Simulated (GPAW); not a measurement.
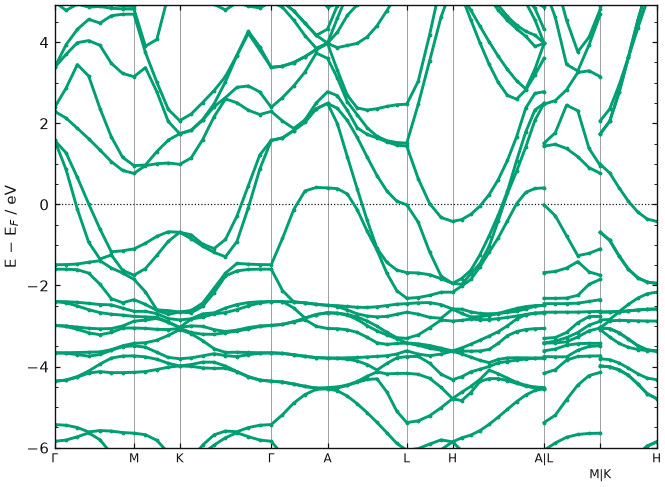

Band structure. Energies are counted from the Fermi level.

What lattice type does the k path imply?

Answer. A hexagonal (primitive) lattice: the path Γ–M–K–Γ–A–L–H–A|L–M|K–H runs through the special points of its Brillouin zone.

Calculation on Pd₂In₃, space group P-3m1, 5 atoms in the cell; a = 4.561 Å, c = 5.564 Å (hexagonal axes).

GPAW 26.7.0; LDA, the program's PAW data sets (release 1.2.1) made for this functional, no spin polarisation, no spin-orbit coupling, 5×5×3 k mesh, 600 eV cutoff, Fermi-Dirac smearing of 0.05 eV.

Is there a gap at the Fermi level?

Answer. A metal: 4 bands cross the Fermi level along this path.

The k mesh is coarse (spacing up to 0.38 Å⁻¹), so the values aren't converged. Spin-orbit coupling is left out, which matters for In. The cell is at −6 GPa in this functional. The cell comes from a database of computed structures, and whether it is the stable form of this composition wasn't checked. Bands are joined in order of energy, so crossings between the computed points show as kinks or gaps.

Run time: the LDA band structure behind this (5 atoms in its input) took 4.3 min (wall time) on one thread of Arm Neoverse V2. The host was shared with other jobs.
